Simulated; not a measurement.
# C₂H₅FNSi radical: one molecule under many settings

How do the results and run time of C₂H₅FNSi radical respond when the settings are drawn wide?

Method: the settings change from run to run; program: unnamed code, Gaussian basis.

**1. The geometry**

The structure was relaxed beforehand with PBE0-D4 in a triple-zeta def2 set.

10 atoms, charge 0, spin multiplicity 2.

Atoms are counted from 1 here; the program's logs count them from 0.

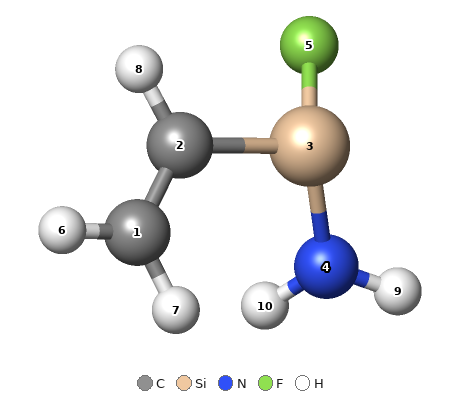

The geometry (carbon grey, silicon light orange, nitrogen blue, fluorine green, hydrogen white); atoms are numbered from 1 in the order of the file.

Geometry (Å):

```xyz
10
charge 0, multiplicity 2
C    -0.7383    1.1812   -0.9419
C    -0.6742   -0.1504   -0.9170
Si    0.6660   -1.0766   -0.0462
N     1.1603   -0.1870    1.3167
F     0.0867   -2.5443    0.2863
H    -1.5125    1.7116   -1.4891
H    -0.0139    1.7954   -0.4146
H    -1.4083   -0.7215   -1.4822
H     2.0166   -0.3825    1.8061
H     0.5009    0.3229    1.8849
```

**2. RPA/x2c-TZVPPall**

This run has charge +1, multiplicity 1, unrestricted orbitals.

Input file in.yaml:

```yaml
crystal:
  periodic: [false, false, false]
  atoms:
    - {symbol: C, position_ang: [-0.738328, 1.181180, -0.941933]}
    - {symbol: C, position_ang: [-0.674199, -0.150418, -0.916980]}
    - {symbol: Si, position_ang: [0.665958, -1.076581, -0.046202]}
    - {symbol: N, position_ang: [1.160306, -0.187034, 1.316747]}
    - {symbol: F, position_ang: [0.086702, -2.544310, 0.286282]}
    - {symbol: H, position_ang: [-1.512538, 1.711641, -1.489140]}
    - {symbol: H, position_ang: [-0.013912, 1.795413, -0.414643]}
    - {symbol: H, position_ang: [-1.408316, -0.721518, -1.482216]}
    - {symbol: H, position_ang: [2.016613, -0.382512, 1.806147]}
    - {symbol: H, position_ang: [0.500911, 0.322940, 1.884938]}
basis:
  gaussian: {orbitals: x2c-TZVPPall}
total_charge: 1
magnetization: {spin_polarized: true, initial_magnetization: 0}
hamiltonian: {xc: {name: HF}}
correlation: {method: rpa}
```

On the command line:

```
dft run in.yaml --threads 4 --pin off --events-out ev --progress --plain --max-ram 10444MiB
```

What it wrote:

```text
Functional definition: HF
  name "HF"
  cite "Fock, Z. Phys. 61, 126 (1930) doi:10.1007/BF01340294"
  parent pbe
  exchange = exact_x
  correlation = 0
1412 factors; integrals over basis functions are off by at most 9.2e-4 eV
mean field evaluation 1: about -14199.3596 eV, gradient 4.5e1 eV
mean field evaluation 2: about -14199.3664 eV, gradient 4.5e1 eV
mean field evaluation 4: about -14206.6679 eV, gradient 2.9e0 eV
mean field evaluation 8: about -14206.7329 eV, gradient 1.4e-1 eV
mean field evaluation 16: about -14206.7249 eV, gradient 1.9e-1 eV
mean field evaluation 32: about -14205.6912 eV, gradient 1.6e0 eV
mean field -14206.73338677 eV, -522.0878222939 hartree, gradient 5.2e-6 eV, S^2 0.000000; 4 other end points of the search recorded, 0 dependent functions left out
9 core orbitals not correlated: weight in the atoms' cores, before any rotation towards them, 1.000 or more for the frozen orbitals, at most 0.000 for the correlated occupied ones
reference -14206.73338677 eV, -522.0878222939 hartree; 14, 14 occupied and 213, 213 virtual orbitals, 1412 factors
Total energy: -14234.77384540 eV, -523.1182901423 hartree
Relativity: scalar
```

It took 9 s on 4 threads of Arm Neoverse V2, shared host; peak memory 0.64 GiB.

⟨S²⟩ 0.000.

**3. rPW86-PBE/aug-pcseg-2**

This run has restricted open-shell orbitals, a grid of angular degree 23.

Changes to in.yaml since step 2:

```diff
@@ -14,6 +14,5 @@
 basis:
-  gaussian: {orbitals: x2c-TZVPPall}
-total_charge: 1
-magnetization: {spin_polarized: true, initial_magnetization: 0}
-hamiltonian: {xc: {name: HF}}
-correlation: {method: rpa}
+  gaussian: {orbitals: aug-pcseg-2, final_grid: {core_spheres: 8, valence_spheres: 7, degree: 23}}
+magnetization: {spin_polarized: false, initial_magnetization: 1}
+hamiltonian: {xc: {name: rPW86-PBE}}
+output: {forces: true}
```

The command is unchanged.

What it wrote (excerpt; [...] marks lines left out):

```text
Functional definition: rPW86-PBE
  name "rPW86-PBE"
  cite "Murray, Lee & Langreth, J. Chem. Theory Comput. 5, 2754 (2009) doi:10.1021/ct900365q"
  cite "Perdew, Burke & Ernzerhof, Phys. Rev. Lett. 77, 3865 (1996) doi:10.1103/PhysRevLett.77.3865"
  parent pbe
[...]
1424 factors; their error is unknown
[...]
mean field -14264.57483711 eV, -524.2134563877 hartree, gradient 3.2e-5 eV, S^2 0.750000; 2 other end points of the search recorded, 0 dependent functions left out
[...]
reference -14264.57501189 eV, -524.2134628106 hartree; 24, 23 occupied and 325, 326 virtual orbitals, 1424 factors
Total energy: -14264.57501189 eV, -524.2134628106 hartree
Atom 0 at    -0.738328     1.181180    -0.941933 Å, force    -0.043721     0.464148    -0.029902 eV/Å
Atom 1 at    -0.674199    -0.150418    -0.916980 Å, force    -0.087581    -0.343922    -0.082807 eV/Å
Atom 2 at     0.665958    -1.076581    -0.046202 Å, force     0.263974     0.292018    -0.460586 eV/Å
Atom 3 at     1.160306    -0.187034     1.316747 Å, force     0.146663     0.142158     0.168485 eV/Å
Atom 4 at     0.086702    -2.544310     0.286282 Å, force    -0.262178    -0.779328     0.160240 eV/Å
Atom 5 at    -1.512538     1.711641    -1.489140 Å, force    -0.064951     0.070304    -0.034079 eV/Å
Atom 6 at    -0.013912     1.795413    -0.414643 Å, force     0.045814     0.085532     0.028074 eV/Å
Atom 7 at    -1.408316    -0.721518    -1.482216 Å, force    -0.053608    -0.070208    -0.050536 eV/Å
Atom 8 at     2.016613    -0.382512     1.806147 Å, force     0.203827    -0.027220     0.144846 eV/Å
Atom 9 at     0.500911     0.322940     1.884938 Å, force    -0.148239     0.166517     0.156265 eV/Å
Dipole moment:     0.009327     0.394405     0.158359 e Å
```

Wall time 13 s (4 threads of Arm Neoverse V2, shared host); peak memory 1 GiB.

Largest force 0.838 eV/Å, dipole 2.04 D.

**4. SPW92/x2c-TZVPPall**

Options: restricted open-shell orbitals, coordinates scaled by 1.05, the search for lower states set to full.

Input file in.yaml:

```yaml
crystal:
  periodic: [false, false, false]
  atoms:
    - {symbol: C, position_ang: [-0.775244, 1.240239, -0.989029]}
    - {symbol: C, position_ang: [-0.707909, -0.157939, -0.962829]}
    - {symbol: Si, position_ang: [0.699256, -1.130410, -0.048512]}
    - {symbol: N, position_ang: [1.218322, -0.196386, 1.382584]}
    - {symbol: F, position_ang: [0.091038, -2.671525, 0.300596]}
    - {symbol: H, position_ang: [-1.588165, 1.797223, -1.563597]}
    - {symbol: H, position_ang: [-0.014607, 1.885183, -0.435375]}
    - {symbol: H, position_ang: [-1.478731, -0.757593, -1.556326]}
    - {symbol: H, position_ang: [2.117444, -0.401638, 1.896455]}
    - {symbol: H, position_ang: [0.525957, 0.339087, 1.979185]}
basis:
  gaussian: {orbitals: x2c-TZVPPall}
magnetization: {spin_polarized: false, initial_magnetization: 1}
hamiltonian: {xc: {name: SPW92}}
scf: {lower_state_search: full}
output: {forces: true}
```

The command is unchanged.

What it wrote (excerpt; [...] marks lines left out):

```text
Functional definition: SPW92
  name "SPW92"
  cite "Dirac, Proc. Camb. Phil. Soc. 26, 376 (1930) doi:10.1017/S0305004100016108"
  cite "Slater, Phys. Rev. 81, 385 (1951) doi:10.1103/PhysRev.81.385"
  cite "Perdew & Wang, Phys. Rev. B 45, 13244 (1992) doi:10.1103/PhysRevB.45.13244"
[...]
1268 factors; their error is unknown
[...]
mean field -14182.25883898 eV, -521.1883992520 hartree, gradient 2.2e-5 eV, S^2 0.750000; 6 other end points of the search recorded, 0 dependent functions left out
[...]
reference -14182.25887645 eV, -521.1884006291 hartree; 24, 23 occupied and 212, 213 virtual orbitals, 1268 factors
Total energy: -14182.25887645 eV, -521.1884006291 hartree
Relativity: scalar
Atom 0 at    -0.775244     1.240239    -0.989029 Å, force     0.199150    -1.833777     0.080493 eV/Å
Atom 1 at    -0.707909    -0.157939    -0.962829 Å, force    -0.012292     1.790980     0.092298 eV/Å
Atom 2 at     0.699256    -1.130410    -0.048512 Å, force    -1.099562     0.175833     1.266670 eV/Å
Atom 3 at     1.218322    -0.196386     1.382584 Å, force    -0.336751    -0.475802    -0.160263 eV/Å
Atom 4 at     0.091038    -2.671525     0.300596 Å, force     0.641478     1.804849    -0.391728 eV/Å
Atom 5 at    -1.588165     1.797223    -1.563597 Å, force     0.915202    -0.725397     0.651201 eV/Å
Atom 6 at    -0.014607     1.885183    -0.435375 Å, force    -0.830041    -0.823319    -0.602875 eV/Å
Atom 7 at    -1.478731    -0.757593    -1.556326 Å, force     0.919111     0.664437     0.684740 eV/Å
Atom 8 at     2.117444    -0.401638     1.896455 Å, force    -1.322387     0.209970    -0.764278 eV/Å
Atom 9 at     0.525957     0.339087     1.979185 Å, force     0.926092    -0.787774    -0.856258 eV/Å
Dipole moment:     0.045504     0.444931     0.141365 e Å
```

It took 8.5 s on 4 threads of Arm Neoverse V2, shared host; peak memory 0.68 GiB.

Largest force 1.955 eV/Å, dipole 2.25 D.

**5. revPBE0/def2-TZVPD**

This run has density fitting with def2-universal-jkfit, high accuracy.

Input file in.yaml:

```yaml
crystal:
  periodic: [false, false, false]
  atoms:
    - {symbol: C, position_ang: [-0.738328, 1.181180, -0.941933]}
    - {symbol: C, position_ang: [-0.674199, -0.150418, -0.916980]}
    - {symbol: Si, position_ang: [0.665958, -1.076581, -0.046202]}
    - {symbol: N, position_ang: [1.160306, -0.187034, 1.316747]}
    - {symbol: F, position_ang: [0.086702, -2.544310, 0.286282]}
    - {symbol: H, position_ang: [-1.512538, 1.711641, -1.489140]}
    - {symbol: H, position_ang: [-0.013912, 1.795413, -0.414643]}
    - {symbol: H, position_ang: [-1.408316, -0.721518, -1.482216]}
    - {symbol: H, position_ang: [2.016613, -0.382512, 1.806147]}
    - {symbol: H, position_ang: [0.500911, 0.322940, 1.884938]}
basis:
  gaussian: {orbitals: def2-TZVPD, fitting: {mean_field: def2-universal-jkfit}}
magnetization: {spin_polarized: true, initial_magnetization: 1}
hamiltonian: {xc: {name: revPBE0}}
accuracy: high
```

Launched as before.

What it wrote (excerpt; [...] marks lines left out):

```text
Functional definition: revPBE0
  name "revPBE0"
  cite "Zhang & Yang, Phys. Rev. Lett. 80, 890 (1998) doi:10.1103/PhysRevLett.80.890"
  cite "Adamo & Barone, J. Chem. Phys. 110, 6158 (1999) doi:10.1063/1.478522"
  cite "Perdew, Burke & Ernzerhof, Phys. Rev. Lett. 77, 3865 (1996) doi:10.1103/PhysRevLett.77.3865"
[...]
522 factors; integrals over basis functions are off by at most 1.6e0 eV
[...]
mean field -14239.21536729 eV, -523.2815130611 hartree, gradient 6.1e-8 eV, S^2 0.754639; 0 other end points of the search recorded, 0 dependent functions left out
reference -14239.21537229 eV, -523.2815132450 hartree; 24, 23 occupied and 215, 216 virtual orbitals, 522 factors
Total energy: -14239.21537229 eV, -523.2815132450 hartree
```

Wall time 7 s (4 threads of Arm Neoverse V2, shared host); peak memory 0.53 GiB.

⟨S²⟩ 0.755.

**6. r2SCANh/def2-SVP**

Options: atoms shaken by 0.15 Å, D4 dispersion.

Input file in.yaml:

```yaml
crystal:
  periodic: [false, false, false]
  atoms:
    - {symbol: C, position_ang: [-0.876803, 1.258123, -0.911647]}
    - {symbol: C, position_ang: [-0.629959, -0.190519, -0.773731]}
    - {symbol: Si, position_ang: [0.567643, -0.850187, -0.141331]}
    - {symbol: N, position_ang: [1.162069, 0.069799, 1.262959]}
    - {symbol: F, position_ang: [0.131973, -2.666483, 0.450991]}
    - {symbol: H, position_ang: [-1.555094, 1.766632, -1.666227]}
    - {symbol: H, position_ang: [-0.185701, 1.943756, -0.491027]}
    - {symbol: H, position_ang: [-1.367731, -0.779454, -1.614057]}
    - {symbol: H, position_ang: [2.054757, -0.207252, 1.932714]}
    - {symbol: H, position_ang: [0.572464, 0.516877, 1.800475]}
basis:
  gaussian: {orbitals: def2-SVP}
magnetization: {spin_polarized: true, initial_magnetization: 1}
hamiltonian: {xc: {name: r2SCANh}, dispersion: d4}
```

Launched as before.

What it wrote (excerpt; [...] marks lines left out):

```text
Functional definition: r2SCANh
  name "r2SCANh"
  cite "Bursch, Neugebauer, Ehlert & Grimme, J. Chem. Phys. 156, 134105 (2022) doi:10.1063/5.0086040"
  cite "Furness, Kaplan, Ning, Perdew & Sun, J. Phys. Chem. Lett. 11, 8208 (2020) doi:10.1021/acs.jpclett.0c02405"
  cite "Furness, Kaplan, Ning, Perdew & Sun, J. Phys. Chem. Lett. 11, 9248 (2020) doi:10.1021/acs.jpclett.0c03077"
  parent r2scan
[...]
989 factors; integrals over basis functions are off by at most 1.1e-3 eV
[...]
mean field -14224.36279084 eV, -522.7356909438 hartree, gradient 6.7e-5 eV, S^2 0.837265; 0 other end points of the search recorded, 0 dependent functions left out
reference -14224.36280092 eV, -522.7356913145 hartree; 24, 23 occupied and 75, 76 virtual orbitals, 989 factors
Total energy: -14224.41758676 eV, -522.7377046570 hartree
```

It took 2.5 s on 4 threads of Arm Neoverse V2, shared host; peak memory 0.31 GiB.

⟨S²⟩ 0.837.

(Continued in part 2 of 2.)
